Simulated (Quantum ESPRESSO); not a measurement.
# How volume changes the magnetism of CuMnAs

CuMnAs (space group P4/nmm, No. 129), a = 3.820 Å and c = 6.318 Å. Three magnetic states were followed over a range of volumes, calculated in Quantum ESPRESSO with the PBE functional (a plane-wave cutoff of 544 eV and 8 × 8 × 8 k-points); the cell was scaled and nothing relaxed.

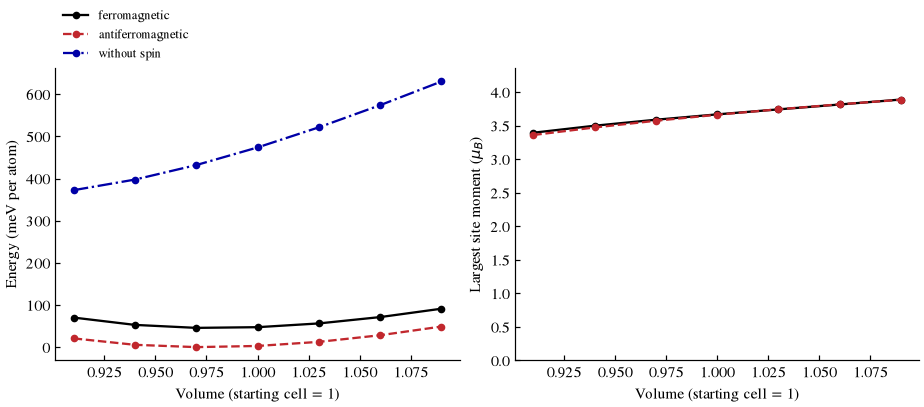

In the antiferromagnetic state all 4 magnetic neighbours at 3.45 Å are antiparallel. Of the states tried, the antiferromagnetic one is lowest at every volume. In the antiferromagnetic state the largest moment grows from 3.36 to 3.89 μB as the cell expands from 0.91 to 1.09. The measured Néel temperature is about 507 K (arXiv:1806.09459), though the pattern of that order isn't compared here.

Wall times in the study that this comes from, which may hold more runs than are used here (Quantum ESPRESSO's pw.x, SCF, MnCuAs, 6 atoms, k-mesh 8×8×8, cutoff 544.2 eV), all on 4 MPI ranks of Arm Neoverse V2, shared host:

| level | runs | wall time |
| --- | --- | --- |
| PBE, spin-polarised | 14 | 1.9 to 2.7 min each |
| PBE | 7 | 61 to 72 s each |

[This study's Quantum ESPRESSO runs used version 7.5.]
